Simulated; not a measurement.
# C₂H₄FNO: single points with varied inputs, part 2 of 2

Gaussian basis; the settings change from run to run. Earlier steps stand in the parts before.

## 7. wB97/6-31++G**

Options: atoms shaken by 0.15 Å.

in.yaml

```yaml
crystal:
  periodic: [false, false, false]
  atoms:
    - {symbol: O, position_ang: [-0.124102, 0.379271, 1.689783]}
    - {symbol: C, position_ang: [-0.432892, -0.032006, 0.566609]}
    - {symbol: N, position_ang: [0.641495, 0.274121, -0.177702]}
    - {symbol: C, position_ang: [0.741067, -0.321456, -1.192444]}
    - {symbol: F, position_ang: [-0.230582, -1.057629, -1.958050]}
    - {symbol: H, position_ang: [0.278639, 1.055044, 1.718422]}
    - {symbol: H, position_ang: [-1.268613, 0.489740, 0.241496]}
    - {symbol: H, position_ang: [-1.152922, -0.955818, 0.542279]}
    - {symbol: H, position_ang: [1.428270, -0.176949, -1.812901]}
basis:
  gaussian: {orbitals: "6-31++G**"}
hamiltonian: {xc: {name: wB97}}
output: {forces: true}
```

Launch:

```
$ dft run in.yaml --threads 2 --pin off --events-out ev --progress --plain --max-ram 4352MiB
```

Output, shortened:

```text
Functional definition: wB97
  name "wB97"
  cite "Chai & Head-Gordon, J. Chem. Phys. 128, 084106 (2008) doi:10.1063/1.2834918"
  cite "Becke, J. Chem. Phys. 107, 8554 (1997) doi:10.1063/1.475007"
[...]
  # The coefficients of nought are those of the uniform gas.
[...]
      + integral(e_c_pw_opposite_spin*poly(b97_u_opposite, 1, cos1, cos2, cos3, cos4))
1140 factors; their error is unknown
411 factors; integrals over basis functions are off by at most 2.9e-5 eV
[...]
mean field -8386.80140617 eV, -308.2092668986 hartree, gradient 4.7e-5 eV, S^2 0.000000; 0 other end points of the search recorded, 0 dependent functions left out
[...]
reference -8386.80138828 eV, -308.2092662412 hartree; 20, 20 occupied and 99, 99 virtual orbitals, 1140 factors
Total energy: -8386.80138828 eV, -308.2092662412 hartree
Atom 0 at    -0.124102     0.379271     1.689783 Å, force    -7.779249   -13.278674    11.225777 eV/Å
Atom 1 at    -0.432892    -0.032006     0.566609 Å, force    -6.527153    -2.653465    -3.783058 eV/Å
Atom 2 at     0.641495     0.274121    -0.177702 Å, force     1.590371     0.378692     0.728628 eV/Å
Atom 3 at     0.741067    -0.321456    -1.192444 Å, force    -4.414556    -3.101664    -3.420470 eV/Å
Atom 4 at    -0.230582    -1.057629    -1.958050 Å, force     0.530041     0.351969     1.989859 eV/Å
Atom 5 at     0.278639     1.055044     1.718422 Å, force     9.069129    15.133665     0.428844 eV/Å
Atom 6 at    -1.268613     0.489740     0.241496 Å, force    -1.962877     2.521362    -1.819765 eV/Å
Atom 7 at    -1.152922    -0.955818     0.542279 Å, force     2.901449    -0.238807     0.260944 eV/Å
Atom 8 at     1.428270    -0.176949    -1.812901 Å, force     6.592846     0.886921    -5.610757 eV/Å
Dipole moment:     0.110873     0.198334    -0.146995 e Å
```

Run time: 5.5 s. Hardware: 2 threads of Arm Neoverse V1, shared host.

Largest force 19.049 eV/Å, dipole 1.30 D.

## 8. B3LYP/STO-3G

Set apart from the defaults: D4 dispersion.

in.yaml

```yaml
crystal:
  periodic: [false, false, false]
  atoms:
    - {symbol: O, position_ang: [-0.192058, 0.389194, 1.942157]}
    - {symbol: C, position_ang: [-0.512719, 0.051988, 0.628095]}
    - {symbol: N, position_ang: [0.614264, 0.280867, -0.243586]}
    - {symbol: C, position_ang: [0.722145, -0.304633, -1.329637]}
    - {symbol: F, position_ang: [-0.166843, -1.195375, -1.805234]}
    - {symbol: H, position_ang: [0.250513, 1.243145, 1.922517]}
    - {symbol: H, position_ang: [-1.352975, 0.651797, 0.248343]}
    - {symbol: H, position_ang: [-0.820369, -0.996796, 0.642672]}
    - {symbol: H, position_ang: [1.546641, -0.166588, -2.022629]}
basis:
  gaussian: {orbitals: STO-3G}
hamiltonian: {xc: {name: B3LYP}, dispersion: d4}
output: {forces: true}
```

The command is unchanged.

Output, shortened:

```text
Functional definition: B3LYP
  name "B3LYP"
  cite "Stephens, Devlin, Chabalowski & Frisch, J. Phys. Chem. 98, 11623 (1994) doi:10.1021/j100096a001"
  cite "Becke, Phys. Rev. A 38, 3098 (1988) doi:10.1103/PhysRevA.38.3098"
  cite "Lee, Yang & Parr, Phys. Rev. B 37, 785 (1988) doi:10.1103/PhysRevB.37.785"
  cite "Vosko, Wilk & Nusair, Can. J. Phys. 58, 1200 (1980) doi:10.1139/p80-159"
[...]
418 factors; integrals over basis functions are off by at most 4.1e-5 eV
[...]
mean field -8277.15697951 eV, -304.1799085386 hartree, gradient 2.3e-5 eV, S^2 0.000000; 0 other end points of the search recorded, 0 dependent functions left out
[...]
reference -8277.15714543 eV, -304.1799146359 hartree; 20, 20 occupied and 9, 9 virtual orbitals, 418 factors
Total energy: -8277.36892301 eV, -304.1876973186 hartree
Atom 0 at    -0.192058     0.389194     1.942157 Å, force    -1.157999    -3.054314     3.256986 eV/Å
Atom 1 at    -0.512719     0.051988     0.628095 Å, force    -1.354020    -0.112577    -0.216499 eV/Å
Atom 2 at     0.614264     0.280867    -0.243586 Å, force     2.286374     3.474655     2.897975 eV/Å
Atom 3 at     0.722145    -0.304633    -1.329637 Å, force     0.139211    -1.968135    -3.370530 eV/Å
Atom 4 at    -0.166843    -1.195375    -1.805234 Å, force    -1.283770    -1.365443    -0.795392 eV/Å
Atom 5 at     0.250513     1.243145     1.922517 Å, force     1.517163     3.114342    -0.686527 eV/Å
Atom 6 at    -1.352975     0.651797     0.248343 Å, force    -0.849229     0.422290    -0.545326 eV/Å
Atom 7 at    -0.820369    -0.996796     0.642672 Å, force    -0.405223    -0.913061     0.005259 eV/Å
Atom 8 at     1.546641    -0.166588    -2.022629 Å, force     1.107493     0.402243    -0.545947 eV/Å
Dipole moment:    -0.056357     0.056232    -0.275568 e Å
```

It took 0.75 s on 2 threads of Arm Neoverse V1, shared host.

Largest force 5.069 eV/Å, dipole 1.38 D.

## 9. wPBEh/def2-mTZVPP

in.yaml: that of step 8 with these lines changed.

```diff
@@ -13,4 +13,4 @@
 basis:
-  gaussian: {orbitals: STO-3G}
-hamiltonian: {xc: {name: B3LYP}, dispersion: d4}
+  gaussian: {orbitals: def2-mTZVPP}
+hamiltonian: {xc: {name: wPBEh}}
 output: {forces: true}
```

Launched as before.

Output, shortened:

```text
Functional definition: wPBEh
  name "wPBEh"
  cite "Heyd, Scuseria & Ernzerhof, J. Chem. Phys. 118, 8207 (2003) doi:10.1063/1.1564060"
  cite "Krukau, Vydrov, Izmaylov & Scuseria, J. Chem. Phys. 125, 224106 (2006) doi:10.1063/1.2404663"
  cite "Heyd & Scuseria, J. Chem. Phys. 120, 7274 (2004) doi:10.1063/1.1668634"
  cite "Ernzerhof & Perdew, J. Chem. Phys. 109, 3313 (1998) doi:10.1063/1.476928"
  cite "Perdew, Burke & Ernzerhof, Phys. Rev. Lett. 77, 3865 (1996) doi:10.1103/PhysRevLett.77.3865"
  parent pbe
[...]
1068 factors; their error is unknown
87 factors; integrals over basis functions are off by at most 2.9e-7 eV
[...]
mean field -8387.26151887 eV, -308.2261757283 hartree, gradient 6.8e-5 eV, S^2 0.000000; 0 other end points of the search recorded, 0 dependent functions left out
[...]
reference -8387.26154598 eV, -308.2261767246 hartree; 20, 20 occupied and 110, 110 virtual orbitals, 1068 factors
Total energy: -8387.26154598 eV, -308.2261767246 hartree
Atom 0 at    -0.192058     0.389194     1.942157 Å, force     0.022697     0.031654     0.105473 eV/Å
Atom 1 at    -0.512719     0.051988     0.628095 Å, force    -0.088917    -0.040616    -0.082551 eV/Å
Atom 2 at     0.614264     0.280867    -0.243586 Å, force     0.041622     0.016356    -0.005054 eV/Å
Atom 3 at     0.722145    -0.304633    -1.329637 Å, force     0.168302     0.122161     0.010272 eV/Å
Atom 4 at    -0.166843    -1.195375    -1.805234 Å, force    -0.138359    -0.138530    -0.069861 eV/Å
Atom 5 at     0.250513     1.243145     1.922517 Å, force     0.007113     0.021414     0.030318 eV/Å
Atom 6 at    -1.352975     0.651797     0.248343 Å, force    -0.000918     0.005183     0.009235 eV/Å
Atom 7 at    -0.820369    -0.996796     0.642672 Å, force    -0.000638    -0.014153    -0.001135 eV/Å
Atom 8 at     1.546641    -0.166588    -2.022629 Å, force    -0.010902    -0.003469     0.003301 eV/Å
Dipole moment:     0.059974     0.160101    -0.311339 e Å
```

Run time: 2.7 s. Hardware: 2 threads of Arm Neoverse V1, shared host; peak memory 0.27 GiB.

Largest force 0.208 eV/Å, dipole 1.71 D.

## 10. r2SCAN0/aug-cc-pVTZ

Options: atoms shaken by 0.15 Å, D3(BJ) with three-body dispersion, high accuracy.

in.yaml

```yaml
crystal:
  periodic: [false, false, false]
  atoms:
    - {symbol: O, position_ang: [-0.169142, 0.164100, 2.085442]}
    - {symbol: C, position_ang: [-0.780062, 0.305819, 0.433698]}
    - {symbol: N, position_ang: [0.583663, 0.254448, -0.175899]}
    - {symbol: C, position_ang: [0.571866, -0.261208, -1.287304]}
    - {symbol: F, position_ang: [-0.214661, -1.111794, -1.646143]}
    - {symbol: H, position_ang: [0.302080, 1.192810, 1.954297]}
    - {symbol: H, position_ang: [-1.188199, 0.384423, 0.315202]}
    - {symbol: H, position_ang: [-0.950763, -0.883344, 0.620308]}
    - {symbol: H, position_ang: [1.451477, 0.079161, -1.997330]}
basis:
  gaussian: {orbitals: aug-cc-pVTZ}
hamiltonian: {xc: {name: r2SCAN0}, dispersion: d3bjatm}
accuracy: high
output: {forces: true}
```

Launched as before.

Output, shortened:

```text
Functional definition: r2SCAN0
  name "r2SCAN0"
  cite "Bursch, Neugebauer, Ehlert & Grimme, J. Chem. Phys. 156, 134105 (2022) doi:10.1063/5.0086040"
  cite "Furness, Kaplan, Ning, Perdew & Sun, J. Phys. Chem. Lett. 11, 8208 (2020) doi:10.1021/acs.jpclett.0c02405"
  cite "Furness, Kaplan, Ning, Perdew & Sun, J. Phys. Chem. Lett. 11, 9248 (2020) doi:10.1021/acs.jpclett.0c03077"
  parent r2scan
[...]
4930 factors; integrals over basis functions are off by at most 3.2e-9 eV
[...]
mean field -8346.42119232 eV, -306.7253214104 hartree, gradient 4.0e-8 eV, S^2 0.000000; 0 other end points of the search recorded, 0 dependent functions left out
[...]
reference -8346.42119376 eV, -306.7253214633 hartree; 20, 20 occupied and 302, 302 virtual orbitals, 4930 factors
Total energy: -8346.46437684 eV, -306.7269084121 hartree
Atom 0 at    -0.169142     0.164100     2.085442 Å, force    -0.187447     6.964179    -4.038649 eV/Å
Atom 1 at    -0.780062     0.305819     0.433698 Å, force   244.669349   -59.244329    75.273674 eV/Å
Atom 2 at     0.583663     0.254448    -0.175899 Å, force    -3.895053     4.340779     1.130049 eV/Å
Atom 3 at     0.571866    -0.261208    -1.287304 Å, force     6.894069     3.733557    -0.754922 eV/Å
Atom 4 at    -0.214661    -1.111794    -1.646143 Å, force    -4.296821    -3.867332    -3.021837 eV/Å
Atom 5 at     0.302080     1.192810     1.954297 Å, force    -1.826411    -4.822939     1.296082 eV/Å
Atom 6 at    -1.188199     0.384423     0.315202 Å, force  -239.546430    51.844495   -70.153533 eV/Å
Atom 7 at    -0.950763    -0.883344     0.620308 Å, force    -0.064964     2.735150    -0.831721 eV/Å
Atom 8 at     1.451477     0.079161    -1.997330 Å, force    -1.746292    -1.683559     1.100856 eV/Å
Dipole moment:    -0.037618     0.124147    -0.660401 e Å
```

Run time: 89 s. Hardware: 2 threads of Arm Neoverse V1, shared host; peak memory 3.4 GiB.

Largest force 262.753 eV/Å, dipole 3.23 D.

## 11. All runs side by side

| level | charge | multiplicity | geometry | functions | energy (eV) | time |
| --- | --- | --- | --- | --- | --- | --- |
| B2PLYP/aug-cc-pVTZ | 0 | 1 | relaxed | 322 | -8390.047 | 19 s |
| HSE06/6-31G | 0 | 1 | relaxed | 53 | -8379.996 | 1.4 s |
| revPBE/def2-mTZVPP | 0 | 1 | relaxed | 130 | -8392.948 | 2.6 s |
| LC-wPBE/def2-TZVP | -1 | 2 | shaken | 179 | -8384.974 | 13 s |
| r2SCAN/pcseg-2 | 0 | 1 | relaxed | 206 | -8391.554 | 6.5 s |
| wB97/6-31++G** | 0 | 1 | shaken | 119 | -8386.801 | 5.5 s |
| B3LYP/STO-3G | 0 | 1 | relaxed | 29 | -8277.369 | 0.75 s |
| wPBEh/def2-mTZVPP | 0 | 1 | relaxed | 130 | -8387.262 | 2.7 s |
| r2SCAN0/aug-cc-pVTZ | 0 | 1 | shaken | 322 | -8346.464 | 89 s |

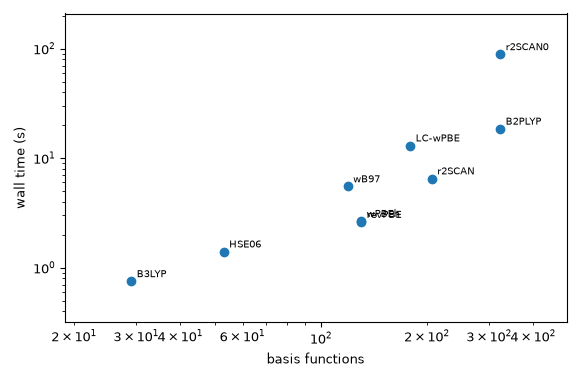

Wall time against the number of basis functions (shared host).

## 12. Summary of results

This closing draws on all 2 parts.

```
                                         quantity                      value
                                             runs                          9
                                         quickest       B3LYP/STO-3G, 0.75 s
                                          slowest  r2SCAN0/aug-cc-pVTZ, 89 s
spread of total energies, same state and geometry                   115.6 eV
                  dipole, same state and geometry             1.38 to 2.01 D
```

**Reading.** Run time spans a factor of 118, from B3LYP/STO-3G to r2SCAN0/aug-cc-pVTZ. The jobs differ in tasks and options as well as level. Total energies at one charge and spin differ by 116 eV between levels, so only differences within one level mean anything. At the PBE0-D4/def2-TZVP geometry and in the same state, runs without warnings or point charges leave forces up to 5.07 eV/Å (B3LYP/STO-3G), against 262.8 eV/Å where the atoms were moved. At that geometry and state the dipole changes by 46 % between the lowest and highest value.
